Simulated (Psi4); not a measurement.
# B3LYP/6-31G(d) (Cartesian functions) run of NClO (nitrosyl chloride)

Aim: the vertical ionisation energy of NClO (nitrosyl chloride) at B3LYP/6-31G* (Cartesian functions), from 2 runs. The job is set up through a Python script.

The calculation is run with Psi4 1.11.

8 further runs of the same task are left out: 8 that didn't finish.

**The experiment to reproduce.**

NIST CCCBDB quotes, for the gas: dipole moment 1.9 D.

How close the calculation comes is told below.

### Step 1. The system as given

NClO has 3 atoms, charge 0, and is taken as a singlet. As SMILES, `O=NCl`. The coordinates come from a PBE0-D4/def2-TZVP relaxation.

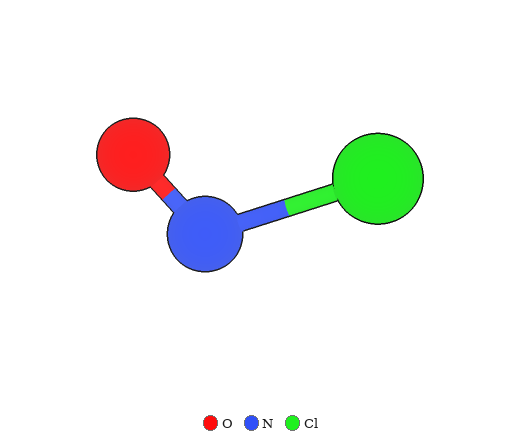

Viewed from a chosen angle; oxygen red, nitrogen blue, chlorine green.

### Step 2. The energy at B3LYP/6-31G(d) (Cartesian functions)

Input file clno.xyz:

```xyz
3
ClNO
O      1.000080    -0.338330     0.513880
N      0.052050    -0.599550    -0.035840
Cl    -1.052130     0.937900    -0.478040
```

Input file job.py:

```python
import psi4

psi4.set_memory(2200000000)
psi4.set_num_threads(1)
psi4.core.set_output_file('output.dat', False)

with open('clno.xyz') as f:
    atoms = ''.join(f.readlines()[2:])
mol = psi4.geometry('0 1\n' + atoms + 'symmetry c1\nno_reorient\nno_com')

psi4.set_options({
    'basis': '6-31G*',
    'reference': 'rks',
    'puream': False,
    'e_convergence': 1e-09,
    'd_convergence': 1e-08,
    'scf_type': 'pk',
    'dft_radial_points': 99,
    'dft_spherical_points': 590,
})

e_tot, wfn = psi4.energy('b3lyp', return_wfn=True)
psi4.oeprop(wfn, 'WIBERG_LOWDIN_INDICES', 'MULLIKEN_CHARGES', 'DIPOLE')
print('E =', round(e_tot, 9))
for k, v in sorted(psi4.core.scalar_variables().items()):
    print(f'{k:45s} {v:18.10f}')
```

On the command line:

```
python job.py
```

output.dat:

```text
[...]
  Running in c1 symmetry.
[...]
  Nuclear repulsion =   86.249462462367376
[...]
  Multiplicity = 1
[...]
  Nalpha       = 16
  Nbeta        = 16
[...]
    Number of basis functions: 49
[...]
   @RKS iter   1:  -590.03614568046009   -2.71480e-01   6.39580e-03 ADIIS/DIIS
[...]
   @RKS iter  12:  -590.08386266364300   -3.41061e-13   3.42402e-09 DIIS
[...]
    Orbital Energies [Eh]
    ---------------------
    Doubly Occupied:
       1A   -101.540343     2A    -19.331977     3A    -14.572689
       4A     -9.457407     5A     -7.220004     6A     -7.213023
       7A     -7.211061     8A     -1.321476     9A     -0.835140
      10A     -0.704512    11A     -0.573087    12A     -0.570317
      13A     -0.544908    14A     -0.323388    15A     -0.316316
      16A     -0.303512
[...]
  @RKS Final Energy:  -590.08386266364300
   => Energetics <=
    Nuclear Repulsion Energy =             86.2494624623673758
    One-Electron Energy =                -983.5138089436103428
    Two-Electron Energy =                 342.3301827707770144
    DFT Exchange-Correlation Energy =     -35.1496989531770723
    Empirical Dispersion Energy =           0.0000000000000000
    VV10 Nonlocal Energy =                  0.0000000000000000
    Total Energy =                       -590.0838626636430035
[...]
 Multipole Moments:
 ------------------------------------------------------------------------------------
     Multipole            Electronic (a.u.)      Nuclear  (a.u.)        Total (a.u.)
 ------------------------------------------------------------------------------------
 L = 1.  Multiply by 2.5417464519 to convert [e a0] to [Debye]
 Dipole X            :         18.5085960          -17.9924982            0.5160978
 Dipole Y            :        -17.5443460           17.0846549           -0.4596911
 Dipole Z            :          8.2970855           -8.0625543            0.2345312
 Magnitude           :                                                    0.7298478
[...]
  Mulliken Charges: (a.u.)
   Center  Symbol    Alpha    Beta     Spin     Total
       1     O     4.01803  4.01803  0.00000 -0.03606
       2     N     3.42832  3.42832  0.00000  0.14335
       3    CL     8.55365  8.55365  0.00000 -0.10729
   Total alpha = 16.00000, Total beta = 16.00000, Total charge =  0.00000
  Wiberg Bond Indices using Orthogonal Lowdin Orbitals:
[...]
```

Standard output:

```text
E = -590.083862664
CURRENT ENERGY                                   -590.0838626636
CURRENT REFERENCE ENERGY                         -590.0838626636
DD SOLVATION ENERGY                                 0.0000000000
DFT FUNCTIONAL TOTAL ENERGY                      -590.0838626636
DFT TOTAL ENERGY                                 -590.0838626636
DFT VV10 ENERGY                                     0.0000000000
DFT XC ENERGY                                     -35.1496989532
GRID ELECTRONS ALPHA                               15.9999999497
GRID ELECTRONS BETA                                15.9999999497
GRID ELECTRONS TOTAL                               31.9999998995
NUCLEAR REPULSION ENERGY                           86.2494624624
ONE-ELECTRON ENERGY                              -983.5138089436
PCM POLARIZATION ENERGY                             0.0000000000
PE ENERGY                                           0.0000000000
SCF ITERATION ENERGY                             -590.0838626636
SCF ITERATIONS                                     12.0000000000
SCF TOTAL ENERGY                                 -590.0838626636
TWO-ELECTRON ENERGY                               342.3301827708
XC GRID RADIAL POINTS                              99.0000000000
XC GRID SPHERICAL POINTS                          590.0000000000
XC GRID TOTAL POINTS                           163562.0000000000
```

Wall time 11 s (1 thread of Intel Xeon at 2.50GHz (Skylake/Cascade Lake), shared host); peak memory 0.42 GiB.

### Step 3. The doublet cation: energy and forces at UB3LYP/6-31G(d) (Cartesian functions)

clno.xyz is that of step 2.

Input file calc.py:

```python
import psi4

psi4.set_memory('2200 MB')
psi4.set_num_threads(1)
psi4.core.set_output_file('psi4.out', False)

with open('clno.xyz') as f:
    atoms = ''.join(f.readlines()[2:])
geom = psi4.geometry('1 2\n' + atoms + 'symmetry c1')

options = {'basis': '6-31G*', 'reference': 'uks', 'puream': False, 'e_convergence': 1e-09, 'd_convergence': 1e-08, 'scf_type': 'pk', 'dft_radial_points': 99, 'dft_spherical_points': 590, 'maxiter': 100}
psi4.set_options(options)

e_tot, wfn = psi4.gradient('B3LYP', return_wfn=True)
print('gradient / Eh bohr^-1')
print(e_tot.np.round(6))
print(f'energy = {wfn.energy():.10f} Eh')
```

On the command line:

```
python calc.py
```

psi4.out:

```text
[...]
  Running in c1 symmetry.
[...]
  Nuclear repulsion =   86.249462462367376
[...]
  Multiplicity = 2
[...]
  Nalpha       = 16
  Nbeta        = 15
[...]
    Number of basis functions: 49
[...]
   @UKS iter   1:  -589.62032983717825    1.44336e-01   5.82926e-03 DIIS/ADIIS
[...]
   @UKS iter  19:  -589.66712044834424   -3.18323e-12   9.87847e-09 DIIS
[...]
   @S^2 Observed:                7.670764321E-01
[...]
    Orbital Energies [Eh]
    ---------------------
    Alpha Occupied:
       1A   -101.900455     2A    -19.678354     3A    -14.912281
       4A     -9.813330     5A     -7.586718     6A     -7.564847
       7A     -7.564539     8A     -1.645263     9A     -1.174903
      10A     -1.023132    11A     -0.899779    12A     -0.879098
      13A     -0.868213    14A     -0.655318    15A     -0.636190
      16A     -0.633547
    Alpha Virtual:
      17A     -0.450376    18A     -0.402743    19A      0.002779
      20A      0.081468    21A      0.136743    22A      0.179246
      23A      0.185762    24A      0.302769    25A      0.305140
[...]
  @UKS Final Energy:  -589.66712044834424
   => Energetics <=
    Nuclear Repulsion Energy =             86.2494624623673758
    One-Electron Energy =                -972.9598926316823508
    Two-Electron Energy =                 331.8661708501646217
    DFT Exchange-Correlation Energy =     -34.8228611291938392
    Empirical Dispersion Energy =           0.0000000000000000
    VV10 Nonlocal Energy =                  0.0000000000000000
    Total Energy =                       -589.6671204483442352
[...]
 Multipole Moments:
 ------------------------------------------------------------------------------------
     Multipole            Electronic (a.u.)      Nuclear  (a.u.)        Total (a.u.)
 ------------------------------------------------------------------------------------
 L = 1.  Multiply by 2.5417464519 to convert [e a0] to [Debye]
 Dipole X            :         -0.3454385            0.7519124            0.4064739
 Dipole Y            :          0.2502883           -0.5940577           -0.3437694
 Dipole Z            :          0.0000000            0.0000000            0.0000000
 Magnitude           :                                                    0.5323518
[...]
  -Total Gradient:
     Atom            X                  Y                   Z
    ------   -----------------  -----------------  -----------------
       1        0.020343374624     0.034198259309     0.000000000000
       2       -0.041714939479    -0.033463970737    -0.000000000000
       3        0.021368401091    -0.000732521216     0.000000000000
[...]
```

On the terminal:

```text
gradient / Eh bohr^-1
[[ 0.020343  0.034198  0.      ]
 [-0.041715 -0.033464 -0.      ]
 [ 0.021368 -0.000733  0.      ]]
energy = -589.6671204483 Eh
```

It took 20 s on 1 thread of Intel Xeon at 2.50GHz (Skylake/Cascade Lake), shared host; peak memory 0.42 GiB.

### Step 4. Summary of results

Level: B3LYP/6-31G* (Cartesian functions).

| quantity | value |
| --- | --- |
| singlet NClO: total energy | -590.08386 Eh |
| singlet NClO: dipole moment | 1.86 D |
| singlet NClO: HOMO energy | -8.26 eV |
| singlet NClO: LUMO energy | -3.79 eV |
| singlet NClO: HOMO–LUMO gap | 4.47 eV |
| doublet cation: total energy | -589.66712 Eh |
| doublet cation: HOMO energy (highest over α and β) | -16.80 eV |
| doublet cation: LUMO energy (lowest over α and β) | -14.41 eV |
| doublet cation: ⟨S²⟩ | 0.767 |
| doublet cation: largest force on an atom | 2.750 eV/Å |
| vertical ionisation energy (to the doublet cation) | 11.340 eV |

What this shows: The vertical ionisation energy comes to 11.34 eV (1094 kJ/mol). The negative HOMO energy of the first species, 8.26 eV, lies 3.08 eV below that difference. At B3LYP/6-31G*: The measured dipole moment is 1.90 D (NIST CCCBDB); the computed value is 0.04 D (2.4 %) too low.
